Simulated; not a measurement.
# Bands by layer and vacuum level of monolayer ScCl3, part 2 of 3

How far below the vacuum do the levels of monolayer ScCl3 lie, and where along the normal do they sit?

DFT, PBEsol, plane-wave PAW, default files, scalar-relativistic.

So far, gap on the k-mesh (eV): step 2 (relaxation) 3.96.

**3. Layer-resolved bands, DOS and potential**

The main run: bands along the zone's path, the projected DOS and the planar potential.

Input file input.yaml:

```yaml
crystal:
  lattice:
    - [6.3840000001, 0.0, 0.0]
    - [-3.1920000001, 5.5287061779, 0.0]
    - [0.0, 0.0, 17.91592]
  atoms:
    - { symbol: Cl, position: [1.0303996214, 0.3333262954, 0.578516558] }
    - { symbol: Cl, position: [0.302926674, -0.0303996214, 0.578516558] }
    - { symbol: Cl, position: [0.6666737046, 0.697073326, 0.578516558] }
    - { symbol: Sc, position: [0.3333333333, 0.6666666667, 0.5000133508] }
    - { symbol: Sc, position: [0.0, 0.0, 0.4999866492] }
    - { symbol: Cl, position: [0.3029337119, 0.3333403712, 0.421483442] }
    - { symbol: Cl, position: [1.0304066593, 0.6970662881, 0.421483442] }
    - { symbol: Cl, position: [0.6666596288, -0.0304066593, 0.421483442] }
kpoints:
  mp_grid: { grid: [6, 6, 1] }
scf:
  occupations: { method: fermi_dirac, width: 0.02 }
  n_extra_bands: 13
hamiltonian:
  xc: pbesol
  pseudopotentials: { kind: paw }
output:
  forces: true
  write_potential: true
  volumetric_format: []
  efg: { contact_densities: true }
  dos:
    projected: true
    de: 0.05
    e_range: [-30, 12]
    method: { smearing: { sigma: 0.12, scheme: gaussian } }
  eigenstates:
    kpoints:
      - [0.33333333, 0.33333333, 0.0]
      - [0.31666667, 0.31666667, 0.0]
      - [0.3, 0.3, 0.0]
      - [0.28333333, 0.28333333, 0.0]
      - [0.26666667, 0.26666667, 0.0]
      - [0.25, 0.25, 0.0]
      # [... 40 more points ...]
      - [0.36666667, 0.26666667, 0.0]
      - [0.35, 0.3, 0.0]
    e_range: [-8.0, 6.0]
    unfold:
      supercell_matrix: [[1, 0, 0], [0, 1, 0], [0, 0, 1]]
      layers:
        axis: 3
        edges: [0.198218, 0.441109, 0.46651, 0.53349, 0.558891, 0.801781]
```

Launch:

```console
> dft run input.yaml --threads 4 --pin off --max-ram 8192MiB --backend cpu --events-out ev --progress --plain --runs-dir out
```

Numbers of over 12 decimals in the logs are rounded to 6 here.

Output:

```text
[...]
Crystal: 8 atoms, lattice volume = 632.347 Å³
Basis set: ecut = 420 eV, 12359 PW (Γ), exchange–correlation on 90×90×240 points (8 copies of the dense FFT grid, shifted against one another)
Bands: 45, of which v1, the nominal top of the filled ones, is band 32 counted from 1 (31 counted from 0)
Symmetry: 6 space group operations
[...]
k-points: 8 of 36
[...]
SCF iter   1: F=—  HF=-10604.652191 eV  |F-HF|=—  |Δ(HF+E_count)|=         —  Δρ=2.32e-3  dr2=6.15e-2  ethr=1.77e-3  ⟨swp⟩=9.0  Hψ=1746  notcnv=0
[...]
SCF iter   7: F=-10604.639520 eV  HF=-10604.639520 eV  |F-HF|=3.09e-9  |Δ(HF+E_count)|=   1.70e-7  Δρ=6.78e-7  dr2=3.73e-9  ethr=1.56e-10  ⟨swp⟩=20.8  Hψ=2683  notcnv=0
SCF 1 converged in 7 iterations: F = -10604.639520 eV  dr2 = 3.73e-9
[...]
NSCF: frozen V_eff on 48 k-points
[...]
SCF converged after 7 iterations
Free energy (F): -10604.639520 eV
[...]
Internal energy: -10604.639520 eV  (E = F + TS)
E sigma→0 (E₀):  -10604.639520 eV
Fermi energy:    -2.988649 eV
[...]
--- Forces (eV/Å), atoms counted from 1 ---
  atom   1  Cl     0.00460897    -0.00026863     0.02289964
  atom   2  Cl    -0.00253712    -0.00385717     0.02289964
  atom   3  Cl    -0.00207185     0.00412580     0.02289964
  atom   4  Sc     0.00000000    -0.00000000    -0.00084444
  atom   5  Sc     0.00000000     0.00000000     0.00084444
  atom   6  Cl    -0.00460897     0.00026863    -0.02289964
  atom   7  Cl     0.00253712     0.00385717    -0.02289964
  atom   8  Cl     0.00207185    -0.00412580    -0.02289964
  max |Σ_I F_I| component: 6.94e-18 eV/Å
--- PAW observables at the nuclei: V_zz in 10²¹ V/m², potentials from the cell's mean, atoms counted from 1 ---
  atom   1  Cl V_zz =    -5.154609   η = 0.5077   by run symmetry: allowed
            electrostatic potential = -1765.992596 V   contact ρ = 24017.754550 e/Å³
  atom   2  Cl V_zz =    -5.154609   η = 0.5077   by run symmetry: allowed
            electrostatic potential = -1765.992596 V   contact ρ = 24017.754550 e/Å³
  atom   3  Cl V_zz =    -5.154609   η = 0.5077   by run symmetry: allowed
            electrostatic potential = -1765.992596 V   contact ρ = 24017.754550 e/Å³
  atom   4  Sc V_zz =    +0.103209   η = 0.0000   by run symmetry: allowed
            electrostatic potential = -2355.473735 V   contact ρ = 48427.606126 e/Å³
  atom   5  Sc V_zz =    +0.103209   η = 0.0000   by run symmetry: allowed
            electrostatic potential = -2355.473735 V   contact ρ = 48427.606126 e/Å³
  atom   6  Cl V_zz =    -5.154609   η = 0.5077   by run symmetry: allowed
            electrostatic potential = -1765.992596 V   contact ρ = 24017.754550 e/Å³
  atom   7  Cl V_zz =    -5.154609   η = 0.5077   by run symmetry: allowed
            electrostatic potential = -1765.992596 V   contact ρ = 24017.754550 e/Å³
  atom   8  Cl V_zz =    -5.154609   η = 0.5077   by run symmetry: allowed
            electrostatic potential = -1765.992596 V   contact ρ = 24017.754550 e/Å³
--- Band table (eV; the first three rows and the last of 8) ---
  k-point 0: bands = [... 28 lower, -5.1361, -5.1361, -4.9608, -4.9608, -0.6827, -0.6827, -0.6771, -0.6643, ... 9 higher]
  k-point 1: bands = [... 28 lower, -5.2110, -5.1605, -5.0898, -5.0050, -0.8135, -0.7635, -0.6655, -0.4935, ... 9 higher]
  k-point 2: bands = [... 28 lower, -5.3658, -5.2272, -5.0475, -4.9987, -0.9251, -0.9199, -0.6311, -0.5352, ... 9 higher]
  k-point 7: bands = [... 28 lower, -5.3766, -5.2619, -5.1035, -5.1035, -1.0052, -1.0052, -0.6678, -0.5521, ... 9 higher]
```

Elapsed: 17 s, on 4 threads of AMD EPYC 7B13 (Zen 3), shared host; peak memory 1.5 GiB; 63 s of CPU time.

Reading the cycles: dr2 is the Hartree energy of the density residual (eV), the measure of convergence; HF is the Harris–Foulkes estimate of the energy, which meets the free energy F at convergence.

This step gave:

```yaml
free_energy: -10604.6395 eV
fermi_energy: -2.989 eV
gap_on_the_k_mesh: 3.942 eV
zero_of_energy: valence-band maximum
share_of_occupied_states_in_no_projected_shell: 0.0037 of the occupied states in the window
ionisation_potential_upper_face: 8.153 eV
upper_vacuum_level_less_the_lowest_empty_level_kohn_sham_affinity: 4.212 eV
ionisation_potential_lower_face: 8.153 eV
```

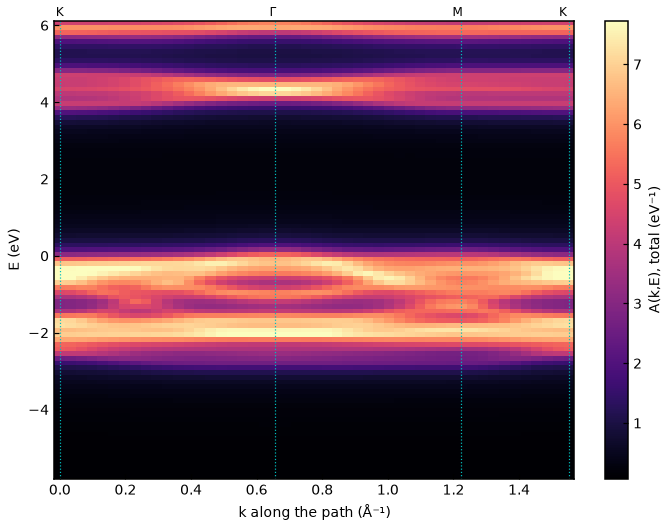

A(k,E), total over k along the path and E. Zero: valence-band maximum.

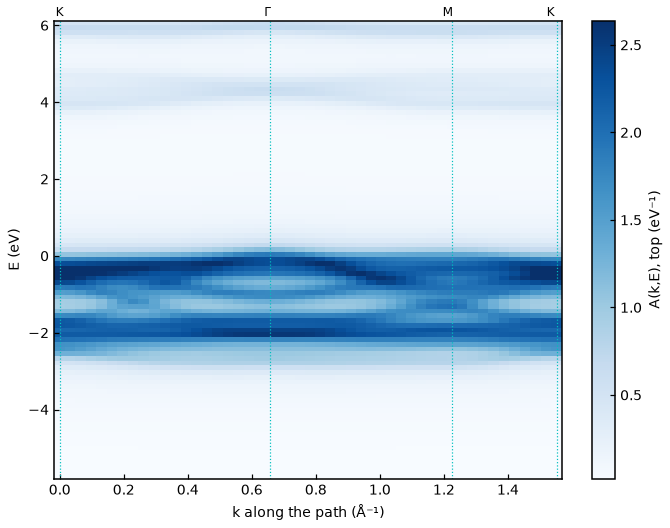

A(k,E), top over k along the path and E. Zero: valence-band maximum.

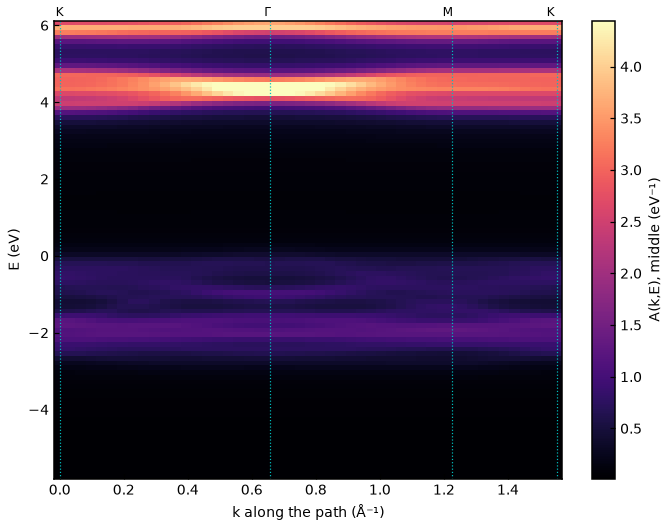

A(k,E), middle over k along the path and E. Zero: valence-band maximum.

Peaks of A(k,E) at the labelled points: for each region the eleven nearest the zero at most, each over 6 % of that point's highest, and the highest may be left out; weight and spread sum the levels within three half widths or 0.3 eV, so near peaks share levels. Peaks of the spectral function, the first 40 of 64 rows:

```tsv
point	weight on	E (eV)	A (1/eV)	weight near the peak	rms spread of levels (eV)
K	total	-2.06	6.952	9	0.303
K	total	-1.76	7.367	7	0.204
K	total	-0.44	8.089	9	0.259
K	total	3.96	4.213	4	0.202
K	total	4.36	4.49	6	0.309
K	total	4.66	4.438	4	0.183
K	total	5.9	6.067	4	0.062
K	top	-2.06	2.203	2.826	0.304
K	top	-1.74	2.288	2.18	0.203
K	top	-0.44	2.829	3.105	0.253
K	top	3.96	0.471	0.374	0.175
K	top	4.66	0.311	0.265	0.198
K	top	5.92	0.673	0.45	0.065
K	middle	-2.08	1.152	1.526	0.299
K	middle	-1.76	1.276	1.209	0.205
K	middle	-0.58	0.832	0.941	0.282
K	middle	3.98	2.468	2.565	0.204
K	middle	4.38	3.14	3.983	0.299
K	middle	4.66	3.118	2.878	0.179
K	middle	5.9	3.757	2.47	0.061
Γ	total	-2	8.175	8	0.261
Γ	total	-1.7	6.812	7	0.185
Γ	total	-1	5.922	4	0.241
Γ	total	-0.16	6.802	6	0.171
Γ	total	4.3	7.96	6	0.108
Γ	total	5.98	6.608	4	0.002
Γ	top	-2	2.649	2.529	0.248
Γ	top	-1.7	2.21	2.267	0.182
Γ	top	-1	1.821	1.302	0.258
Γ	top	-0.16	2.39	2.149	0.174
Γ	top	4.3	0.662	0.474	0.104
Γ	top	5.98	0.747	0.439	0.002
Γ	middle	-2.42	0.755	0.958	0.254
Γ	middle	-2.02	1.217	1.343	0.305
Γ	middle	-1.64	1.061	1.139	0.283
Γ	middle	-0.98	1.033	0.725	0.247
Γ	middle	-0.22	0.654	0.481	0.148
Γ	middle	4.3	5.164	4.001	0.111
Γ	middle	5.98	4.164	2.55	0.002
M	total	-2.72	2.638	3	0.26
```

The DOS has structure finer than the step of the table below, so its rows give means over 2.5 eV, whole bins alone (the curve runs from -28.0 to 7.88 eV). Peaks (eV: height): total -26.42: 46.4, -12.72: 34.7, -2.02: 22.9, 5.98: 25.0; Cl 3p -2.02: 19.9, -0.22: 19.7, 5.98: 4.91; Cl 3s -12.72: 32.7; Sc 3d -2.02: 2.60, 3.98: 11.5, 4.38: 14.3, 5.98: 17.9; Sc 4s -13.22: 1.03, -2.72: 0.836, 7.28: 0.621, 7.68: 0.633.

* holds the states left over by the projection beside any projected weight of its own. DOS against E, zero at the valence-band maximum; means over each step; values in states/eV/cell:

```tsv
E (eV)	total	Cl 3p	Cl 3s	Sc 3d	Sc 4s	Sc 4p*	Sc 3p
-25.0	0.659	0.00548	0.00189	1.7e-4	2.9e-4	0	0.651
-22.5	0	0	0	0	0	0	0
-20.0	0	0	0	0	0	0	0
-17.5	0	0	0	0	0	0	0
-15.0	0	0	0	0	0	0	0
-12.5	4.80	0.0176	4.41	0.158	0.189	0.0231	0
-10.0	0	0	0	0	0	0	0
-7.5	0	0	0	0	0	0	0
-5.0	0	0	0	0	0	0	0
-2.5	7.18	6.06	0.0691	0.819	0.153	0.0812	0
0.0	7.22	6.83	0.0258	0.294	0.0142	0.0467	0
2.5	0.0197	0.00216	3.7e-5	0.0169	7.6e-5	6.0e-4	0
5.0	7.97	1.11	0.125	6.43	0.0231	0.275	0
```

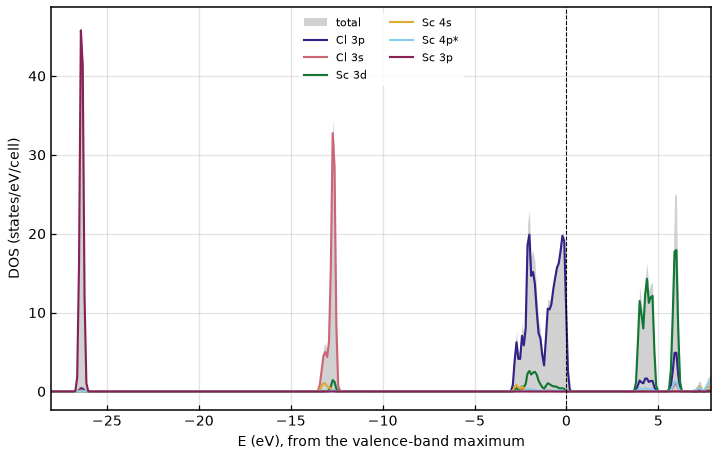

DOS against E.

This run's widths, added to any smearing of the DOS itself: Gaussian 0.1 eV, Lorentzian 0.2 eV plus 0.08 an eV of depth. Intensity against binding energy, zero at the valence-band maximum; values in % of the maximum within 13 eV:

```tsv
binding energy (eV)	21.2 eV	40.8 eV	600 eV	1486.7 eV	9251.7 eV
0.0	60.9	30.3	61.0	46.3	8.12
2.5	39.2	38.0	39.9	31.7	8.58
5.0	0.958	1.18	1.56	1.57	0.868
7.5	0.300	0.837	1.45	1.90	1.55
10.0	0.147	2.09	3.66	5.50	5.19
12.5	-	34.6	56.3	89.6	89.5
15.0	-	2.99	5.62	8.48	7.98
17.5	-	0.717	2.30	2.89	2.05
20.0	-	0.321	2.69	2.84	1.26
22.5	-	0.184	5.89	5.70	1.66
25.0	-	0.120	28.7	27.0	6.51
27.5	-	-	35.4	33.3	7.92
```

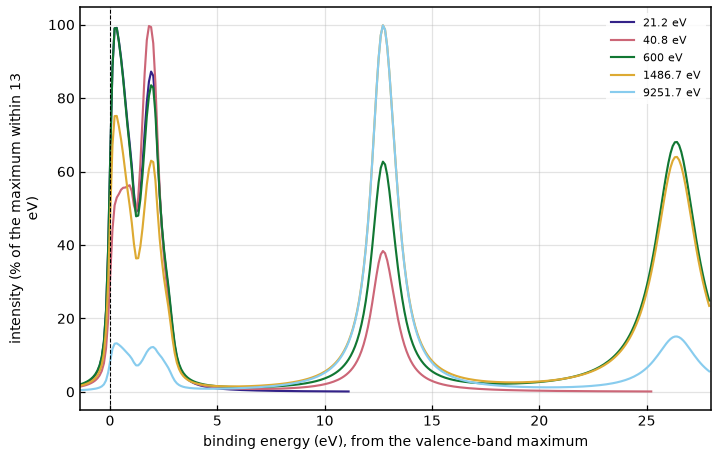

Intensity against binding energy.

Maxima picked by a test of local sharpness, so broad peaks and shoulders can be missing; peaks within 0.45 eV of a curve's cut are left out. Valence peaks, by row:

```tsv
photon energy (eV)	binding energy (eV)	height (% of the maximum within 13 eV)	main shell	its share (%)
21.2	1.94	87.55	Cl 3p	89.6
21.2	0.2405	100	Cl 3p	97.86
40.8	12.74	38.41	Cl 3s	77.58
40.8	1.841	100	Sc 3d	72.05
40.8	0.8905	56.35	Sc 3d	57.83
40.8	0.6405	55.62	Cl 3p	51.85
600	26.39	68.16	Sc 3p	99.29
600	12.74	62.81	Cl 3s	97.74
600	1.94	83.89	Cl 3p	94.09
600	0.2405	100	Cl 3p	98.47
1487	26.39	64.08	Sc 3p	99.05
1487	12.74	100	Cl 3s	98.7
1487	1.94	63.27	Cl 3p	94.4
1487	0.2405	75.85	Cl 3p	98.24
9252	26.39	15.11	Sc 3p	96.8
9252	12.74	100	Cl 3s	99.19
9252	1.99	12.27	Cl 3p	80.26
9252	0.2905	13.3	Cl 3p	92.29
```

From the valence-band maximum. The planar mean, electrostatic potential by z:

```tsv
z (Å)	planar mean, electrostatic potential (eV)
0	8.15
1	8.15
2	8.15
3	8.15
4	8.15
5	8.15
6	7.96
7	2.24
8	-1.62
9	-2.65
10	-2.17
11	3.45
12	8.01
13	8.15
14	8.15
15	8.15
16	8.15
17	8.15
```

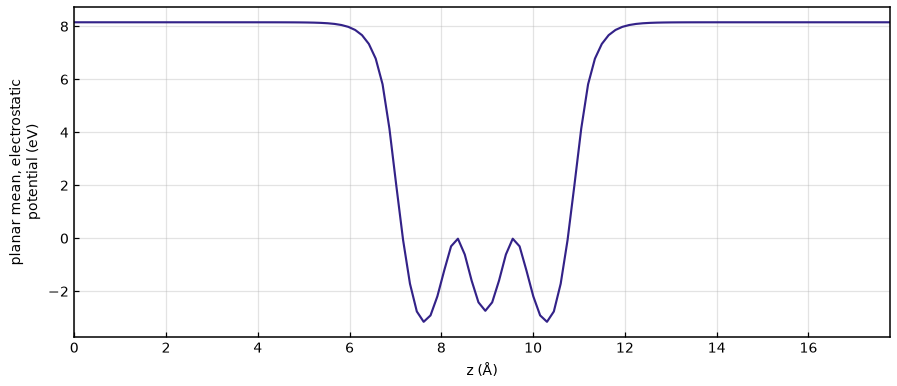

Planar mean, electrostatic potential against z.

The intensity has structure finer than the step of the table below, so its rows give means over 2.5 eV, whole bins alone (the curve runs from -28.0 to 1.38 eV). Peaks (eV: height): Cl K-beta -0.42: 99.9; Cl K-beta, E along x -1.82: 87.4, -0.42: 95.9; Cl K-beta, E along y -1.82: 87.4, -0.42: 95.9; Cl K-beta, E along z -0.52: 109; Cl L2,3 -12.72: 99.8.

Shapes are the site's partial DOS without matrix elements, which overweights lines from ligand s bands. Intensity against emission energy less the core level's binding energy, zero at the valence-band maximum; means over each step; values in % of the unpolarised maximum:

```tsv
emission energy less the core level's binding energy (eV)	Cl K-beta	Cl K-beta, E along x	Cl K-beta, E along y	Cl K-beta, E along z	Cl L2,3	Sc L-alpha
-25.0	0.185	0.188	0.188	0.178	0.345	0.0698
-22.5	0.106	0.107	0.107	0.105	0.394	0.0708
-20.0	0.113	0.113	0.113	0.113	0.694	0.112
-17.5	0.145	0.145	0.145	0.146	1.67	0.239
-15.0	0.220	0.214	0.214	0.232	9.59	1.13
-12.5	0.386	0.365	0.365	0.428	56.5	6.59
-10.0	0.499	0.501	0.501	0.496	5.52	0.852
-7.5	1.00	1.02	1.02	0.974	1.33	0.437
-5.0	3.52	3.64	3.64	3.28	0.618	1.08
-2.5	49.7	51.4	51.4	46.3	1.50	43.1
0.0	57.1	55.0	55.0	61.2	0.690	19.3
```

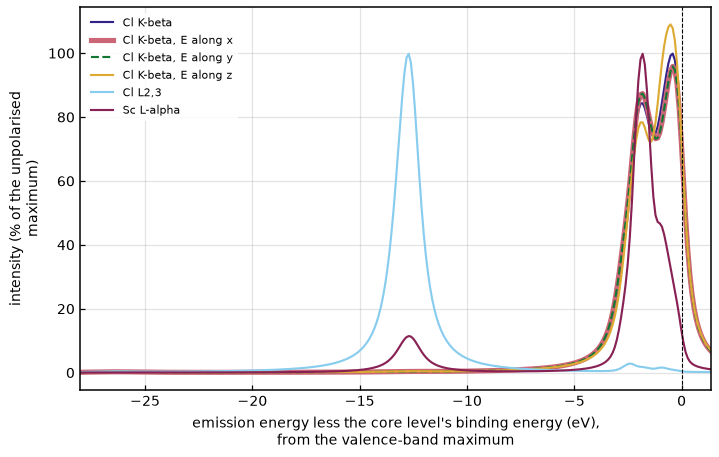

Intensity, plotted against emission energy less the core level's binding energy.

Window up to 7.9 eV. Shell moments, by row:

```tsv
element	shell	occupied states an atom	centre of occupied part (eV)	rms width of occupied part (eV)	centre up to the window's top (eV)	rms width up to the window's top (eV)
Cl	3s	1.883	-12.59	1.813	-11.95	3.869
Cl	3p	5.398	-1.299	1.696	-0.769	2.429
Sc	4s	0.4487	-8.168	5.557	-2.807	8.597
Sc	3p	5.92	-26.37	0.09015	-26.37	0.09015
Sc	4p*	0.1887	-3.18	4.122	4.303	4.586
Sc	3d	1.591	-3.001	3.785	3.603	3.387
```

Recipe: projected DOS times atomic cross section and asymmetry factor (unpolarised light, 90° from the beam), occupied states only, Fermi edge at 77 K, a Lorentzian width of 0.2 eV growing by 0.08 eV per eV of binding energy, and a resolution of 0.1 eV. Each atom is damped by exp[−depth/(λ cos θ)], θ = 0° from the normal, λ from the universal curve. Curves are cut 10 eV under the photon energy, above any shell that the free atom's threshold puts out of reach, or at the lower edge of the window: 11.2 eV at 21.2 eV, 25.3 eV at 40.8 eV, 28 eV at 600 eV, 28 eV at 1486.7 eV and 28 eV at 9251.7 eV. A star in tables and legends marks shells that hold the states left over by the projection (0.4 % of the filled ones), a stand-in for orbitals that the files don't project on. Matrix elements of the solid and inelastic losses aren't modelled, nor non-dipole terms, which matter above 3 keV.

Share of each shell in the spectrum's area (%), by photon energy:

```tsv
shell	21.2 eV	40.8 eV	600 eV	1486.7 eV	9251.7 eV
Cl 3s	0.0	23.2	23.7	37.2	74.2
Cl 3p	93.3	27.6	38.5	28.5	9.3
Sc 3p	0.0	0.0	36.4	33.4	15.3
Sc 3d	6.7	48.6	1.1	0.4	0.0
```

Regions along c: top from 10.0 to 14.4 Å, middle from 8.4 to 9.6 Å.

States with weight above 0.08 nearest the zero at K of the zone, within the window kept, -2.8 to 6.0 eV (levels that the program groups as degenerate share a row):

```tsv
E (eV)	weight, total	weight, top	weight, middle
-2.06	2.00	0.67	0.27
-1.78	2.00	0.60	0.40
-1.65	1.00	0.31	0.16
-1.63	1.00	0.32	0.16
-0.98	1.00	0.30	0.17
-0.75	1.00	0.37	0.07
-0.62	2.00	0.67	0.24
-0.43	2.00	0.73	0.15
-0.31	1.00	0.35	0.09
-0.15	2.00	0.68	0.20
```

States with weight above 0.08 nearest the zero at Γ of the zone, within the window kept, -2.8 to 6.0 eV (levels that the program groups as degenerate share a row):

```tsv
E (eV)	weight, total	weight, top	weight, middle
-2.04	2.00	0.63	0.33
-2.01	2.00	0.66	0.25
-1.72	1.00	0.39	0.05
-1.62	2.00	0.58	0.42
-1.07	1.00	0.36	0.09
-0.97	2.00	0.55	0.46
-0.46	1.00	0.40	0.04
-0.40	1.00	0.30	0.14
-0.19	2.00	0.68	0.21
-0.01	2.00	0.77	0.09
```

States with weight above 0.08 nearest the zero at M of the zone, within the window kept, -2.8 to 6.0 eV (levels that the program groups as degenerate share a row):

```tsv
E (eV)	weight, total	weight, top	weight, middle
-1.28	1.00	0.34	0.11
-1.24	1.00	0.35	0.10
-0.94	1.00	0.33	0.14
-0.84	1.00	0.34	0.12
-0.70	1.00	0.32	0.14
-0.47	1.00	0.36	0.09
-0.33	1.00	0.32	0.12
-0.30	1.00	0.36	0.09
-0.12	1.00	0.35	0.09
0.00	1.00	0.38	0.05
```

The largest force component on a free atom is 0.023 eV/Å, so the atoms are at rest for these settings too.

[end of part 2 of 3]

[Logs are printed without paths, hosts, clocks, repeated set-up lines and the standing remarks that a program may print on its own settings, such as how far it seeks lower states.]

[Hosts, paths, dates, database ids (printed as entryN), source tags and the programs' standing remarks are cut or masked in the printed files.]

[Maps of the electrostatic potential energy from the program leave out the sawtooth potential of an applied field or a dipole correction, so their vacuum need not be flat; work functions include it.]
